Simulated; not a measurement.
# Charge state +1 of Ru_Al in AlH3 (R-3c), part 2 of 2

Wanted: the geometry of Ru_Al at charge +1 in AlH3 (R-3c), and the states that it brings. We take a cell of 64 host atoms with 1 Al taken out and 1 Ru put in.

Plane-wave PAW DFT, PBEsol; relaxation and single points of a defect supercell at fixed charge in a uniform background.

So far: The structure; Relaxing the atoms, PBEsol.

## (2) Relaxing the atoms, PBEsol (continued)

Level of this step: plane-wave PAW DFT, PBEsol; relaxation of all atoms of a defect supercell at fixed charge in a uniform background.

Relaxation path:

| step | energy less that of the first step (eV) | largest force component (eV/Å) |
| --- | --- | --- |
| 1 | 0.0000 | 1.6219 |
| 2 | -1.3399 | 0.5653 |
| 3 | -1.6276 | 0.5271 |
| 4 | -1.6507 | 1.0844 |
| 5 | -1.8277 | 0.3918 |
| 6 | -1.9450 | 0.4255 |
| 7 | -1.9795 | 0.1273 |
| 8 | -1.9868 | 0.0916 |
| 9 | -1.9912 | 0.0559 |
| 10 | -1.9932 | 0.0489 |
| 11 | -1.9942 | 0.0286 |
| 12 | -1.9948 | 0.0280 |
| 13 | -1.9951 | 0.0163 |
| 14 | -1.9953 | 0.0086 |

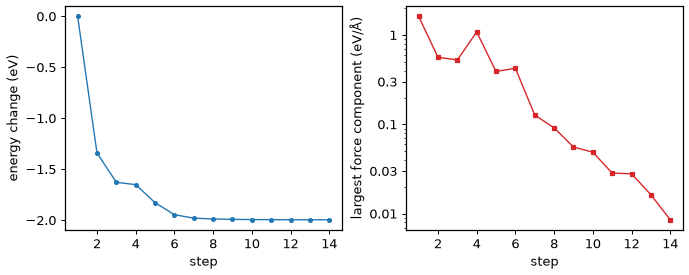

Energy and largest force along the relaxation.

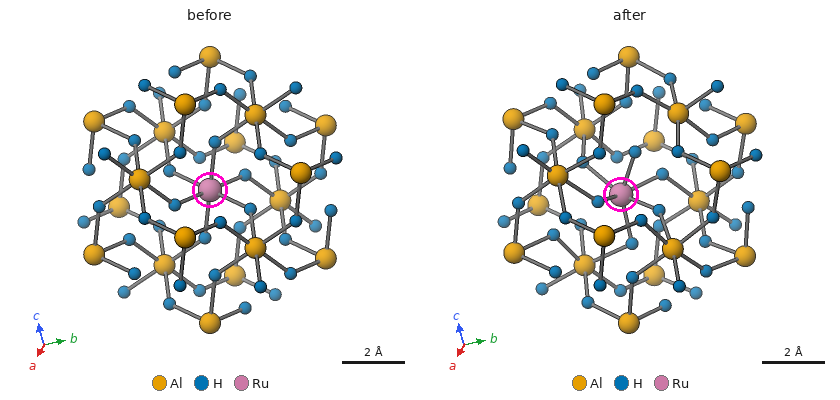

Before and after: the atoms that start within 5 Å of the centre. Ru58, which moves most, is ringed if it is among them.

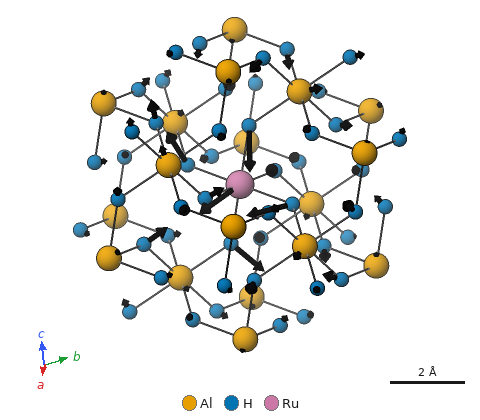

Displacements in the relaxation from the typed sites near the centre, exaggerated, the mean shift taken out; the longest in the cell stands for 0.43 Å.

The atoms that moved most (Å, from the sites as typed, ahead of the random displacement, the mean shift of all atoms taken out):

| atom | dx | dy | dz | length |
| --- | --- | --- | --- | --- |
| Ru58 | 0.263 | 0.010 | -0.336 | 0.427 |
| H56 | 0.290 | -0.121 | -0.256 | 0.405 |
| H28 | 0.114 | 0.308 | -0.232 | 0.402 |
| H13 | 0.090 | -0.288 | 0.240 | 0.386 |
| H38 | -0.113 | 0.320 | 0.015 | 0.339 |
| H39 | -0.184 | -0.014 | 0.115 | 0.218 |
| H48 | -0.017 | -0.153 | 0.125 | 0.198 |
| H52 | 0.126 | 0.076 | 0.118 | 0.189 |

The largest force component ends at 0.0086 eV/Å, within the tolerance of 0.01 eV/Å. The energy fell by 2.00 eV, counted from the randomly displaced start.

Neighbours of Ru58 at the end:

| atom | distance (Å) |
| --- | --- |
| H56 | 1.671 |
| H23 | 1.672 |
| H28 | 1.676 |
| H13 | 1.677 |
| H43 | 1.678 |
| H38 | 1.680 |
| H39 | 2.536 |
| Al33 | 2.830 |
| H40 | 2.854 |

## (3) Levels and charges at this geometry

Defect states can disperse in a cell of this size, so the energy is taken again at a 2×2×2 shifted mesh, on the relaxed structure. This run also reports how far each state near the gap is spread, and the spin density at the nuclei.

The sampling is now a 2×2×2 shifted mesh.

qp1_M2.point/input.yaml

```yaml
crystal:
  checkpoint: "../qp1_M2.relax.run"
  host: checkpoint
total_charge: 1
basis:
  ecutwfc: 420
  xc_grid: 2
hamiltonian:
  xc: pbesol
kpoints:
  mp_grid: { grid: [2, 2, 2], shift: [0.5, 0.5, 0.5] }
magnetization:
  spin_polarized: true
  initial_magnetization: 2
  spin_locking: { lock_magnetization: hard }
scf:
  occupations: { method: fermi_dirac, width: 0.01 }
  max_iter: 100
output:
  forces: true
  eigenvalues: true
  charged_corrections:
    epsilon: [4.97, 4.97, 5.17]
    static_epsilon: [11.61, 11.61, 14.44]
    defect_position: [0.5, 0.5, 0.5]
  eigenstates: { localisation: true }
  populations: true
  efg: {}
  band_densities: [{ bands: [v1, v1] }, { bands: [c1, c1] }]
  write_density: true
  write_potential: true
  volumetric_format: npy
checkpoint:
  read: "../qp1_M2.relax.run"
  write: "../qp1_M2.point.run"
  compress: false
  write_wavefunctions: false
  write_every: 100000
```

Command:

```bash
$ dft run input.yaml --threads 2 --pin off --max-ram 3768MiB --backend cpu --events-out ev --progress --plain --runs-dir out
```

Numbers of over 12 decimals in the logs are rounded to 6 here.

Output:

```text
[...]
crystal.checkpoint: the structure is that of <dir>, a `relax` run, at its step 14: its result, under pbesol at a charge of 1 e; 64 atoms read, 1 with a starting moment; crystal.structure_sha256 for this input is
Ru: output.efg is read without spin–orbit coupling, which moves field gradients at and beside such atoms by some per cent and up to a factor of two; PAW files take it under magnetization.noncollinear and magnetization.spin_orbit
[...]
Crystal: 64 atoms, lattice volume = 513.518 Å³
Basis set: ecut = 420 eV, 10017 PW (Γ), exchange–correlation on 128×128×128 points (8 copies of the dense FFT grid, shifted against one another)
Bands: 119, of which v1, the nominal top of the filled ones, is band 54 counted from 1 (53 counted from 0)
Symmetry: 1 space group operations
[...]
k-points: 4 of 8 (time reversal used)
[...]
Stability of the state it starts from, as read at its close in the collinear treatment: not read negative (Ritz values of 1 − χ₀K, real part plus size of imaginary part, from 1.1 to 1.6, by its mixing steps under no symmetry); [...]
Starting moments: Σ|m| = 2 μB on 1 of 64 sites; this step starts from the density that it was given
[...]
iter 1 solved again at ethr=1.06e-4 eV; its pass at ethr=3.10e-3 eV (dr2=1.15e-1 eV) is discarded
[...]
SCF iter   7: F=-14436.919552 eV  HF=-14436.919552 eV  |F-HF|=2.56e-9  |Δ(HF+E_count)|=   1.90e-7  Δρ=9.85e-7 (↑8.17e-7 ↓9.85e-7)  dr2=1.88e-8  dr2_m=7.45e-10  M=2.000 μB ∫|m|=2.046 μB  ethr=9.26e-11  ⟨swp⟩=12.4  Hψ=5674  notcnv=0
SCF 1 converged in 7 iterations: F = -14436.919552 eV  dr2 = 1.88e-8
[...]
SCF converged after 7 iterations
[...]
Magnetization: 2.0000 μB (55.0000 up, 53.0000 down)
Absolute magnetization: 2.0479 μB (∫|ρ↑−ρ↓|, with the PAW one-centre terms)
[...]
Per-site moments (μB) at R_I (Å): [(0.00253551, 0.716330), (0.00122771, 0.705105), (0.00232446, 0.720147), [... 61 left out ...]
Free energy (F): -14436.919552 eV
[...]
Internal energy: -14436.919552 eV  (E = F + TS)
E sigma→0 (E₀):  -14436.919552 eV
Fermi energy:    3.062727 (↑ 3.987244, ↓ 2.677076) eV
[...]
--- Forces (eV/Å), atoms counted from 1 ---
  atom   1  Al     0.02714792     0.02345916    -0.08836017
  atom   2  Al     0.01576515    -0.02114713    -0.01847552
  [... 10 atoms left out ...]
  atom  13  H      0.04768041     0.05451386     0.11007129
  [... 3 atoms left out ...]
  atom  17  Al     0.03379896    -0.01754651     0.14985893
  [... 5 atoms left out ...]
  atom  23  H      0.07837091    -0.09024487     0.09386043
  [... 3 atoms left out ...]
  atom  27  H     -0.00581160    -0.04713295    -0.06082284
  atom  28  H      0.02992107     0.03890496    -0.00823345
  [... 9 atoms left out ...]
  atom  38  H     -0.07370691     0.01319389     0.08043946
  atom  39  H     -0.02552361     0.06445971     0.01346650
  [... 3 atoms left out ...]
  atom  43  H     -0.17862390     0.13190194    -0.06607769
  [... 12 atoms left out ...]
  atom  56  H     -0.07048819    -0.11286977    -0.02800487
  [... 1 atom left out ...]
  atom  58  Ru     0.06387320    -0.00416348     0.06545189
  [... 6 atoms left out ...]
  max |Σ_I F_I| component: 4.47e-5 eV/Å
--- PAW observables at the nuclei: V_zz in 10²¹ V/m², potentials from the cell's mean, atoms counted from 1 ---
  [... 24 lines on atoms farther from the defect left out ...]
  atom  13  H  V_zz =    +1.217189   η = 0.3176   by run symmetry: allowed
            electrostatic potential = -38.234749 V   contact ρ = 2.818267 e/Å³   contact ρ_s (e/Å³): all electrons +0.042747, valence +0.042950
  [... 6 lines on atoms farther from the defect left out ...]
  atom  17  Al V_zz =    +1.421370   η = 0.4311   by run symmetry: allowed
[...]
atom  23  H  V_zz =    +1.181593   η = 0.2593   by run symmetry: allowed
[...]
atom  27  H  V_zz =    +1.179096   η = 0.2385   by run symmetry: allowed
[...]
atom  28  H  V_zz =    +1.261208   η = 0.0698   by run symmetry: allowed
[...]
atom  38  H  V_zz =    +0.917703   η = 0.6064   by run symmetry: allowed
[...]
atom  39  H  V_zz =    +0.860224   η = 0.3017   by run symmetry: allowed
[...]
atom  43  H  V_zz =    +1.298115   η = 0.1173   by run symmetry: allowed
[...]
atom  56  H  V_zz =    +1.337212   η = 0.0861   by run symmetry: allowed
[...]
atom  58  Ru V_zz =   -17.053148   η = 0.9626   by run symmetry: allowed
[...]
F Makov-Payne    = n/a  (the rows are of the electrons' constant alone; dft place-levels tells what screens the charge)
[...]
--- Band table (eV; the first three rows and the last of 8) ---
[...]
[... further k-points left out ...]
--- Löwdin populations: 64 sites ---
  site symbol       q [e]    m [muB]
     0     Al      2.3327     0.0159
     1     Al      2.3227     0.0130
  [... 10 atoms left out ...]
    12      H      1.1164     0.0309
  [... 3 atoms left out ...]
    16     Al      2.3487     0.0410
  [... 5 atoms left out ...]
    22      H      1.0796     0.0469
  [... 3 atoms left out ...]
    26      H      1.1882     0.0030
    27      H      1.0947     0.0541
  [... 9 atoms left out ...]
    37      H      1.0768     0.0227
    38      H      1.1467     0.0565
  [... 3 atoms left out ...]
    42      H      1.0962     0.0763
  [... 12 atoms left out ...]
    55      H      1.0969     0.0313
  [... 1 atom left out ...]
    57     Ru     15.5680     1.0629
  [... 6 atoms left out ...]
  spilling = 0.007816 (of n_electrons = 108.000000)
--- Band densities, each state counted as filled ---
  window                                       electrons  max residual (eV)  cut levels
  bands: [v1, v1]                    1.000000 + 1.000000             3.2e-4           0
  bands: [c1, c1]                    1.000000 + 1.000000             3.1e-4           0
```

It took 67 s on 2 threads of Arm Neoverse V2, shared host; peak memory 1.3 GiB.

In the SCF lines HF is the Harris–Foulkes energy and dr2 the Hartree energy of the density residual, in eV; the loop may stop once dr2 is under the threshold and the program's other checks hold. Hψ counts applications of the Hamiltonian.

Under PBEsol at a 2×2×2 shifted mesh the largest force component on this structure is 0.18 eV/Å, so it isn't at rest in these settings.

From eigenstates.tsv, first k-point; energies on the run's zero. The participation number counts the atoms that a state is spread over, of 64; bands count from 0.

| spin | band | energy (eV) | occupation | participation | largest share on | share |
| --- | --- | --- | --- | --- | --- | --- |
| down | 47 | 1.362 | 1.00 | 34.9 | H5 | 0.07 |
| down | 48 | 1.416 | 1.00 | 31.4 | H13 | 0.07 |
| down | 49 | 1.586 | 1.00 | 38.2 | H4 | 0.05 |
| down | 50 | 1.623 | 1.00 | 35.9 | H61 | 0.05 |
| down | 51 | 1.650 | 1.00 | 36.3 | H60 | 0.06 |
| down | 52 | 2.188 | 1.00 | 3.9 | Ru58 | 0.49 |
| down | 53 | 3.211 | 0.00 | 5.4 | Ru58 | 0.41 |
| down | 54 | 3.497 | 0.00 | 6.4 | Ru58 | 0.36 |
| down | 55 | 5.135 | 0.00 | 46.3 | Al2 | 0.05 |
| down | 56 | 5.329 | 0.00 | 21.6 | Ru58 | 0.16 |
| down | 57 | 5.463 | 0.00 | 20.0 | Ru58 | 0.18 |
| up | 49 | 1.544 | 1.00 | 36.5 | H64 | 0.05 |
| up | 50 | 1.584 | 1.00 | 35.6 | H61 | 0.05 |
| up | 51 | 1.605 | 1.00 | 33.6 | H60 | 0.08 |
| up | 52 | 1.901 | 1.00 | 6.1 | Ru58 | 0.39 |
| up | 53 | 2.487 | 1.00 | 7.8 | Ru58 | 0.33 |
| up | 54 | 2.843 | 1.00 | 8.5 | Ru58 | 0.30 |
| up | 55 | 5.075 | 0.00 | 44.5 | Al49 | 0.06 |
| up | 56 | 5.173 | 0.00 | 24.1 | Ru58 | 0.15 |
| up | 57 | 5.263 | 0.00 | 16.9 | Ru58 | 0.20 |
| up | 58 | 5.680 | 0.00 | 54.7 | Al1 | 0.04 |
| up | 59 | 5.805 | 0.00 | 56.1 | Ru58 | 0.04 |

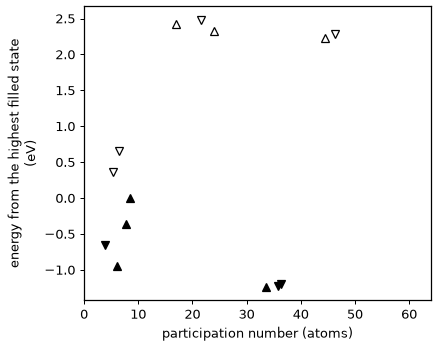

States next to the filling edge at the first k-point: energy against spread. Filled marks are occupied, open marks empty; triangles up and down are the spins.

Under PBEsol at the first k-point of a 2×2×2 shifted mesh, the highest filled state is spin up, spread over 9 of 64 atoms, and the lowest empty one, 0.37 eV above it, is spin down, spread over 5 of 64 atoms.

Löwdin populations of the atoms near the centre, and their excess over far atoms of the same element, which can also hold differences between inequivalent host sites (the log counts sites from 0):

| atom | distance from the centre (Å) | electrons | excess |
| --- | --- | --- | --- |
| Ru58 | 0.43 | 15.568 | - |
| H28 | 1.32 | 1.095 | -0.097 |
| H56 | 1.39 | 1.097 | -0.094 |
| H23 | 1.58 | 1.080 | -0.112 |
| H43 | 1.62 | 1.096 | -0.095 |
| H13 | 1.87 | 1.116 | -0.075 |
| H38 | 1.92 | 1.077 | -0.115 |
| H39 | 2.88 | 1.147 | -0.045 |

The largest moments in the atoms' spheres: Ru58 0.53, H39 0.06, H43 0.04, H40 0.03, H28 0.03, H23 0.02 μB.

Isotropic hyperfine couplings from the contact spin densities (Fermi contact term with core polarisation, no dipolar part), the largest:

| atom | isotope | distance from the centre (Å) | contact spin density (e/Å³) | A (MHz) |
| --- | --- | --- | --- | --- |
| H39 | 1H | 2.88 | 0.188 | 62.4 |
| H43 | 1H | 1.62 | 0.118 | 39.1 |
| H40 | 1H | 3.28 | 0.114 | 37.8 |
| Al10 | 27Al | 4.32 | 0.412 | 35.6 |
| H28 | 1H | 1.32 | 0.0809 | 26.8 |
| Al42 | 27Al | 4.65 | 0.248 | 21.4 |
| H23 | 1H | 1.58 | 0.0543 | 18.0 |
| Al1 | 27Al | 5.38 | 0.206 | 17.8 |
| H20 | 1H | 3.41 | 0.0516 | 17.1 |
| H11 | 1H | 3.38 | 0.0492 | 16.3 |

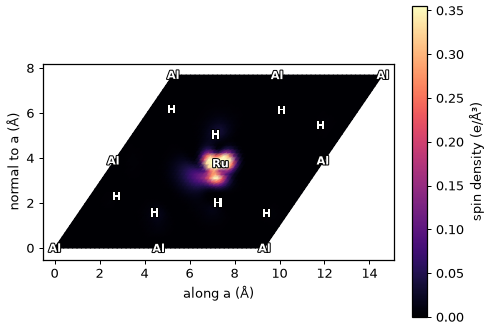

Spin density in the ac plane at fractional y = 0.500, through the centre, with atoms of H and Al and Ru within 0.45 Å of it.

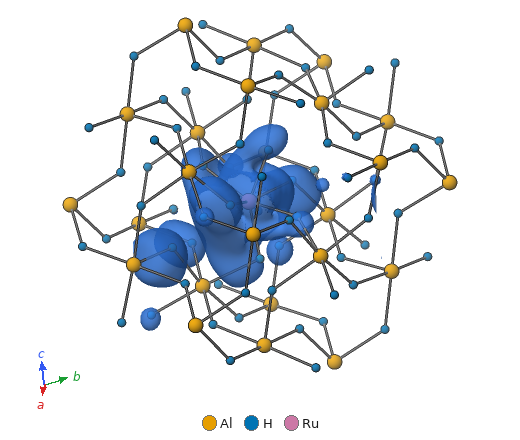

Surface of spin density = 0.014 e/Å³, which holds about 70 % of the integral of its size. Atoms within 5.5 Å of the centre are drawn.

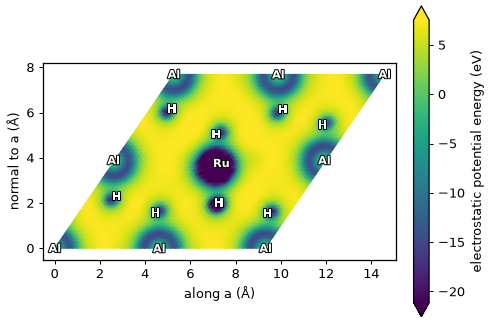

Electrostatic potential energy in the ac plane at fractional y = 0.500, through the centre, with atoms of H and Al and Ru within 0.45 Å of it. With pseudopotentials it is smooth inside the atoms' cores, unlike the true potential.

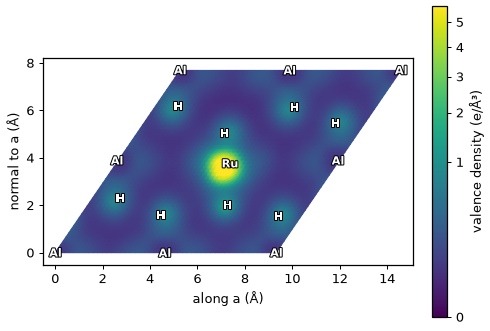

Valence density in the ac plane at fractional y = 0.500, through the centre, with atoms of H and Al and Ru within 0.45 Å of it. It is the smooth field of the valence electrons, not physical close to the nuclei. The colour scale is stretched toward low values.

## (4) Summary of results

* charge: +1
* total moment: 2.00 μB, locked in the input
* energy over the lowest state of this charge, uncorrected: 1.62 eV
* energy gained in the first finished relaxation of this state as set up: 2.00 eV, from the randomly displaced start
* largest displacement from the ideal sites: 0.43 Å
* neighbours of Ru58: H 1.67, H 1.67, H 1.68, H 1.68, H 1.68, H 1.68 Å
* move of Ru58 off its site: 0.43 Å
* highest filled state at the first k-point: spin up, spread over 9 of 64 atoms
* lowest empty state at the first k-point: 0.37 eV above it, spin down, spread over 5 of 64 atoms

At charge +1 the cell relaxes by 2.00 eV from its start (a figure that depends in part on that start) in its first finished relaxation; after the last one (PBEsol) atoms stand up to 0.43 Å from the ideal sites; at the first k-point the highest filled state is spread over 9 of 64 atoms and the lowest empty one lies 0.37 eV above it. Another run of this charge, with another spin or start, lies 1.62 eV lower under PBEsol at a 2×2×2 shifted mesh, so this is not the ground state. The energy fell by 1.995 eV from the randomly displaced start; against the sites as typed, Ru58 ends farthest off, by 0.43 Å, once the mean shift is taken out. Keep in mind: the images are only 8.7 Å apart; PBEsol makes the gap too small and tends to spread out bound carriers; spin–orbit coupling, which can matter with heavy atoms, is left out; force components of up to 0.18 eV/Å remain in a run at the final settings.

[Logs are printed without paths, hosts, clocks, repeated set-up lines and the standing remarks that a program may print on its own settings, such as how far it seeks lower states.]

[Hosts, paths, dates, database ids (printed as entryN), source tags and the programs' standing remarks are cut or masked in the printed files.]

[A defect's name tells the site on which it was built; relaxed atoms can leave that site.]

[For some hosts the program warned that the k-mesh of the response run may be too coarse for force constants and the static dielectric constant; such warnings are not shown here.]
